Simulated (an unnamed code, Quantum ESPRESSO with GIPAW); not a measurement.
# NaOH: NMR parameters from first principles

Wanted: NMR shieldings and quadrupolar couplings for each site of NaOH.

Method: DFT, PBE, plane-wave PAW (pslibrary 1.0.0 recipes), scalar-relativistic, GIPAW; a patched development version of the program, in Quantum ESPRESSO with GIPAW 8.0dev (patched build).

### Step 1. Starting point

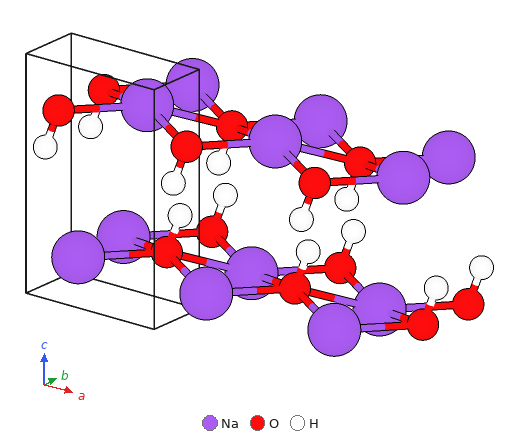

The starting structure, seen slightly off an axis (sodium purple, oxygen red, hydrogen white). 3×2×1 cells are drawn.

As a file:

```cif
data_structure
_symmetry_space_group_name_H-M 'P2_1/m'
_symmetry_Int_Tables_number 11
_cell_length_a 3.3450
_cell_length_b 3.4450
_cell_length_c 5.8575
_cell_angle_alpha 90.000
_cell_angle_beta 102.577
_cell_angle_gamma 90.000
_cell_volume 65.88
loop_
_atom_site_label
_atom_site_type_symbol
_atom_site_symmetry_multiplicity
_atom_site_Wyckoff_symbol
_atom_site_fract_x
_atom_site_fract_y
_atom_site_fract_z
_atom_site_occupancy
Na1 Na 2 e 0.31910 0.25000 0.17646 1
O1 O 2 e 0.16624 0.25000 0.76623 1
H1 H 2 e 0.06202 0.25000 0.59782 1
```

The cell is an entry of the Crystallography Open Database; it need not be the form that is stable at ambient conditions.

This structure had its atoms relaxed beforehand (DFT, PBE-D3(BJ), plane-wave PAW (pslibrary 1.0.0 recipes), Quantum ESPRESSO with GIPAW), starting from the database entry, since shieldings follow bond lengths closely.

### Step 2. The SCF step

First the ground state. The response equations take the occupied wavefunctions as exact, so conv_thr is set much tighter than for an energy. No empty states are asked for: the response is solved without them. The D3 switch adds an energy alone and leaves the states untouched. The mesh has a spacing of 0.39 Å⁻¹ at most. The PAW files were made with ld1.x from the pslibrary 1.0.0 recipes, with GIPAW reconstruction switched on.

scf.in

```
&control
  calculation = 'scf'
  prefix = 'x'
  outdir = './tmp/'
  pseudo_dir = './'
/
&system
  ibrav = 0
  nat = 6
  ntyp = 3
  ecutwfc = 75
  ecutrho = 450
  nbnd = 16
  vdw_corr = 'grimme-d3'
  dftd3_version = 4
/
&electrons
  conv_thr = 1.0d-10
  mixing_beta = 0.7
  electron_maxstep = 100
/
ATOMIC_SPECIES
  Na 22.990 Na.pbe-spn-kjpaw_psl.1.0.0-gipaw.UPF
  O 15.999 O.pbe-n-kjpaw_psl.1.0.0-gipaw.UPF
  H 1.008 H.pbe-kjpaw_psl.1.0.0-gipaw.UPF
CELL_PARAMETERS angstrom
  3.34500000 0.00000000 0.00000000
  0.00000000 3.44500000 0.00000000
  -1.27549233 0.00000000 5.71695181
ATOMIC_POSITIONS crystal
  Na 0.31910133 0.25000000 0.17646227
  Na 0.68089867 0.75000000 0.82353773
  O 0.16623562 0.25000000 0.76622608
  O 0.83376438 0.75000000 0.23377392
  H 0.06202496 0.25000000 0.59781726
  H 0.93797504 0.75000000 0.40218274
K_POINTS automatic
  5 5 3 1 1 1
```

Command:

```sh
> mpirun -np 2 pw.x -nk 2 -in scf.in > scf.out
```

The program printed:

```text
using ibrav=0 with symmetry is DISCOURAGED, use correct ibrav instead

     bravais-lattice index     =            0
     lattice parameter (alat)  =       6.3211  a.u.
     unit-cell volume          =     444.5765 (a.u.)^3
     number of atoms/cell      =            6
     number of atomic types    =            3
     number of electrons       =        32.00
     number of Kohn-Sham states=           16
     kinetic-energy cutoff     =      75.0000  Ry
     charge density cutoff     =     450.0000  Ry
     scf convergence threshold =      1.0E-10
     mixing beta               =       0.7000
     number of iterations used =            8  plain     mixing
     Exchange-correlation= SLA-PW-PBX-PBC
                           (   1   4   3   4   0   0   0)
[...]
Na                9.00    22.99000     Na( 1.00)
     O                 6.00    15.99900     O ( 1.00)
     H                 1.00     1.00800     H ( 1.00)

      4 Sym. Ops., with inversion, found ( 2 have fractional translation)
[...]
DFT-D3 Dispersion Correction (3-body terms):
       Reference C6 values for interpolation:

         atom   Coordination number   C6
         H          0.912             6.05
         H          0.000            15.18
         O          0.000            31.01
         O          0.993            25.63
         O          1.989            20.74
         Na         0.000          3216.06
         Na         0.968           372.21

       Values used:

         atom   Coordination number  R0_AB[au]  C6      C8
         Na        12.575            3.504    372.21  48432.19
         Na        12.575            3.504    372.21  48432.19
         O          5.437            2.345     20.74    418.58
         O          5.437            2.345     20.74    418.58
         H          1.386            2.062      6.06     73.27
         H          1.386            2.062      6.06     73.27

         Molecular C6 ( Ry / a.u.^6 ) =      2546.37

     number of k points=    24
[...]
Dense  grid:    71681 G-vectors     FFT dimensions: (  45,  48,  75)

     Smooth grid:    39025 G-vectors     FFT dimensions: (  36,  36,  64)

     Initial potential from superposition of free atoms

     starting charge      31.9874, renormalised to      32.0000
     Starting wfcs are   20 randomized atomic wfcs

     Self-consistent Calculation

     iteration #  1     ecut=    75.00 Ry     beta= 0.70
     Davidson diagonalization with overlap
     ethr =  1.00E-02,  avg # of iterations =  2.0

     total energy              =    -303.76929994 Ry
     estimated scf accuracy    <       1.33072286 Ry

     iteration #  2     ecut=    75.00 Ry     beta= 0.70
     Davidson diagonalization with overlap
     ethr =  4.16E-03,  avg # of iterations =  6.2

     total energy              =    -304.26189935 Ry
     estimated scf accuracy    <       1.55833501 Ry

     iteration #  3     ecut=    75.00 Ry     beta= 0.70
     Davidson diagonalization with overlap
     ethr =  4.16E-03,  avg # of iterations =  2.0

     total energy              =    -304.08852990 Ry
     estimated scf accuracy    <       0.40700519 Ry

[...]
total energy              =    -304.50888209 Ry
[...]
iteration # 36     ecut=    75.00 Ry     beta= 0.70
     Davidson diagonalization with overlap
     ethr =  1.70E-11,  avg # of iterations =  5.9

     total energy              =    -304.50888209 Ry
     estimated scf accuracy    <          1.2E-10 Ry

     iteration # 37     ecut=    75.00 Ry     beta= 0.70
     Davidson diagonalization with overlap
     c_bands:  1 eigenvalues not converged
     ethr =  3.90E-13,  avg # of iterations = 14.7

     End of self-consistent calculation
     [one-electron energies left out]

!    total energy              =    -304.50888209 Ry
     total all-electron energy =      -953.439511 Ry
     estimated scf accuracy    <          3.4E-11 Ry

     The total energy is the sum of the following terms:
     one-electron contribution =    -181.38422564 Ry
     hartree contribution      =     105.24542076 Ry
     xc contribution           =     -46.06479370 Ry
     ewald contribution        =    -132.76105354 Ry
     DFT-D3 Dispersion         =      -0.05274695 Ry
     one-center paw contrib.   =     -49.49148302 Ry

     convergence has been achieved in  37 iterations
[...]
JOB DONE.
```

It took 49 s on 2 MPI ranks of Arm Neoverse V2, shared host; peak memory 0.25 GiB.

It converged in 37 cycles to an estimated accuracy of 3e-11 Ry, on 24 irreducible k-points.

### Step 3. Shieldings

The job finds the current that a weak uniform field induces (applied as a long wave, q_gipaw) and the field that this current makes at each nucleus. On atoms with p or d valence electrons much of the paramagnetic part arises close to the nucleus, where the PAW partial waves rebuild the true states. pawproj makes the reconstruction use the PAW data sets' own projectors.

nmr.in

```
&inputgipaw
  job = 'nmr'
  prefix = 'x'
  tmp_dir = './tmp/'
  restart_mode = 'from_scratch'
  verbosity = 'low'
  q_gipaw = 0.01
  spline_ps = .true.
  conv_threshold = 1.0d-14
  use_nmr_macroscopic_shape = .true.
  pawproj(1) = .true.
  pawproj(2) = .true.
  pawproj(3) = .true.
/
```

Command:

```sh
> mpirun -np 2 gipaw.x -nk 2 -in nmr.in > nmr.out
```

The program printed:

```text
[banner, memory and clock lines left out]
[a note of our patched build left out]

     Parallelizing q-star over 1 images

     IMPORTANT: XC functional enforced from input :
     Exchange-correlation= PBE
                           (   1   4   3   4   0   0   0)
     Any further DFT definition will be discarded
     Please, verify this is what you really want
[...]
projs nearly linearly dependent: l=0  n1,n2= 1, 2  s=  0.99968852
[...]
alpha_pv=     97.9836 eV

     spline_ps is .false., expect some extrapolation errors

     q-space interpolation up to    90.00 Rydberg

     GIPAW job: nmr
     NMR macroscopic correction: yes
             0.6667          0.0000          0.0000
             0.0000          0.6667          0.0000
             0.0000          0.0000          0.6667
[...]
Computing the magnetic susceptibility     isolve=0    ethr=  0.1000E-13
     Starting from scratch
     k-point #    1 of    12      pool #  1    cpu time:       1.2
     cdiaghg: 12 of 59 basis vectors are nearly dependent and left out; further cases are not reported
[...]
cdiaghg: 7 of 52 basis vectors are nearly dependent and left out; further cases are not reported
     cdiaghg: 7 of 52 basis vectors are nearly dependent and left out; further cases are not reported
[...]
End of magnetic susceptibility calculation

     f-sum rule (1st term):
           -25.6081          0.0000         -0.0082
             0.0000        -25.6097          0.0000
            -0.0080          0.0000        -25.7018

     f-sum rule (2nd term):
            -1.1481          0.0000          0.0082
             0.0000         -1.1478          0.0000
             0.0080          0.0000         -1.0665

     f-sum rule (should be   -26.7645):
           -26.7563          0.0000         -0.0000
             0.0000        -26.7576          0.0000
             0.0001          0.0000        -26.7683

[... susceptibilities left out ...]
     Contributions to the NMR chemical shifts: -------------------------------

     Macroscopic shape contribution in ppm:                    7.12
             7.2401         -0.0000         -0.0313
            -0.0000          7.2172         -0.0000
            -0.0283         -0.0000          6.9103

     Core contribution in ppm:

     Atom  1  Na  pos: (  0.251814  0.257474  0.301592)  core sigma:         377.27
     Atom  2  Na  pos: (  0.366873  0.772422  1.407511)  core sigma:         377.27
     Atom  3  O   pos: ( -0.125936  0.257474  1.309560)  core sigma:         271.07
     Atom  4  O   pos: (  0.744623  0.772422  0.399544)  core sigma:         271.07
     Atom  5  H   pos: ( -0.165931  0.257474  1.021732)  core sigma:           0.00
     Atom  6  H   pos: (  0.784617  0.772422  0.687372)  core sigma:           0.00

     Bare contribution in ppm:

     Atom  1  Na  pos: (  0.251814  0.257474  0.301592)  bare sigma:         123.92
[...]
Atom  2  Na  pos: (  0.366873  0.772422  1.407511)  bare sigma:         123.92
[...]
Atom  3  O   pos: ( -0.125936  0.257474  1.309560)  bare sigma:          77.05
[...]
Atom  4  O   pos: (  0.744623  0.772422  0.399544)  bare sigma:          77.05
[...]
Atom  5  H   pos: ( -0.165931  0.257474  1.021732)  bare sigma:          25.61
[...]
Atom  6  H   pos: (  0.784617  0.772422  0.687372)  bare sigma:          25.61
[...]
Diamagnetic contribution in ppm:

     Atom  1  Na  pos: (  0.251814  0.257474  0.301592)  dia sigma:         108.36
[...]
Atom  2  Na  pos: (  0.366873  0.772422  1.407511)  dia sigma:         108.36
[...]
Atom  3  O   pos: ( -0.125936  0.257474  1.309560)  dia sigma:          17.41
[...]
Atom  4  O   pos: (  0.744623  0.772422  0.399544)  dia sigma:          17.41
[...]
Atom  5  H   pos: ( -0.165931  0.257474  1.021732)  dia sigma:           1.10
[...]
Atom  6  H   pos: (  0.784617  0.772422  0.687372)  dia sigma:           1.10
[...]
Paramagnetic contribution in ppm:

     Atom  1  Na  pos: (  0.251814  0.257474  0.301592)  para sigma:         583.82
[...]
Atom  2  Na  pos: (  0.366873  0.772422  1.407511)  para sigma:         583.82
[...]
Atom  3  O   pos: ( -0.125936  0.257474  1.309560)  para sigma:         123.26
[...]
Atom  4  O   pos: (  0.744623  0.772422  0.399544)  para sigma:         123.26
[...]
Atom  5  H   pos: ( -0.165931  0.257474  1.021732)  para sigma:           0.00
[...]
Atom  6  H   pos: (  0.784617  0.772422  0.687372)  para sigma:           0.00
[...]
Paramagnetic US occ-occ contribution in ppm:

     Atom  1  Na  pos: (  0.251814  0.257474  0.301592)  para_oo sigma:          -2.40
[...]
Atom  2  Na  pos: (  0.366873  0.772422  1.407511)  para_oo sigma:          -2.40
[...]
Atom  3  O   pos: ( -0.125936  0.257474  1.309560)  para_oo sigma:          -0.63
[...]
Atom  4  O   pos: (  0.744623  0.772422  0.399544)  para_oo sigma:          -0.63
[...]
Atom  5  H   pos: ( -0.165931  0.257474  1.021732)  para_oo sigma:           0.00
[...]
Atom  6  H   pos: (  0.784617  0.772422  0.687372)  para_oo sigma:           0.00
[...]
Paramagnetic US L_R Q_R contribution in ppm:

     Atom  1  Na  pos: (  0.251814  0.257474  0.301592)  para_lq sigma:        -668.47
[...]
Atom  2  Na  pos: (  0.366873  0.772422  1.407511)  para_lq sigma:        -668.47
[...]
Atom  3  O   pos: ( -0.125936  0.257474  1.309560)  para_lq sigma:        -217.64
[...]
Atom  4  O   pos: (  0.744623  0.772422  0.399544)  para_lq sigma:        -217.64
[...]
Atom  5  H   pos: ( -0.165931  0.257474  1.021732)  para_lq sigma:           0.00
[...]
Atom  6  H   pos: (  0.784617  0.772422  0.687372)  para_lq sigma:           0.00
[...]
Total NMR chemical shifts in ppm: ---------------------------------------
     (adopting the Simpson convention for anisotropy and asymmetry)-----------

     Atom  1  Na  pos: (  0.251814  0.257474  0.301592)  Total sigma:         529.62
           533.4853          0.0000         -0.1037
            -0.0000        535.6841         -0.0000
             0.1638         -0.0000        519.6902

     Na      1    anisotropy:    -14.89    eta:    0.2214
[...]
Atom  2  Na  pos: (  0.366873  0.772422  1.407511)  Total sigma:         529.62
[... its tensor is left out ...]
     Atom  3  O   pos: ( -0.125936  0.257474  1.309560)  Total sigma:         277.63
           259.3697         -0.0000          8.8652
            -0.0000        263.4910         -0.0000
             5.2802          0.0000        310.0439

     O       3    anisotropy:     50.07    eta:    0.1525
[...]
Atom  4  O   pos: (  0.744623  0.772422  0.399544)  Total sigma:         277.63
[... its tensor is left out ...]
     Atom  5  H   pos: ( -0.165931  0.257474  1.021732)  Total sigma:          33.83
            27.6087          0.0000          2.1708
             0.0000         29.5631          0.0000
             2.3049          0.0000         44.3037

     H       5    anisotropy:     16.16    eta:    0.2088
[...]
Atom  6  H   pos: (  0.784617  0.772422  0.687372)  Total sigma:          33.83
[... its tensor is left out ...]
```

Run time: 7.2 min. Hardware: 2 MPI ranks; peak memory 0.25 GiB; 14 min of CPU time.

The f-sum rule is met to 0.0082 of 26.8 (0.03 %). Converged shieldings require that this miss be small, but a small miss does not prove them.

From the symmetric part of each tensor, with principal values σ11 ≤ σ22 ≤ σ33: σ_iso is their mean, the span is σ33 − σ11 and the skew 3(σ_iso − σ22)/span. (gipaw.x prints an anisotropy in another convention.)

```tsv
site	atom no.	atoms in cell	σ_iso (ppm)	span (ppm)	skew
Na	1	2	522.5	15.7	-0.72
O	3	2	270.5	52.9	0.81
H	5	2	26.70	17.62	0.74
```

The printed totals hold a macroscopic shape term of 7.1 ppm, which is taken off the shieldings here and below (some reference lines add a sphere's term back, as they say). It is the term of a spherical sample, from the valence susceptibility, a rough estimate, since the susceptibility converges slowly and lacks part of the PAW terms. Differences within the crystal don't depend on it, but shieldings of different compounds can't be compared to better than a few ppm without it.

In this run the largest span is that of O (site symmetry m), with principal values 251.2, 256.3 and 304.1 ppm. On O the most shielded direction lies along its short bond to H: a field along the bond can't mix the bonding orbital with those across it, so the paramagnetic term is smallest there. On H the most shielded direction lies along its short bond to O.

[end of part 1 of 2]

[Banner, clock, file and message-heading lines were taken out of the pw.x and gipaw.x logs.]

[Logs are printed without paths, hosts, clocks, repeated set-up lines and the standing remarks that a program may print on its own settings, such as how far it seeks lower states.]

[Hosts, paths, dates, database ids (printed as entryN), source tags and the programs' standing remarks are cut or masked in the printed files.]

[Where no reference line passes its bar on scatter, no shift is given, so a measured shift of this compound may stand uncompared.]
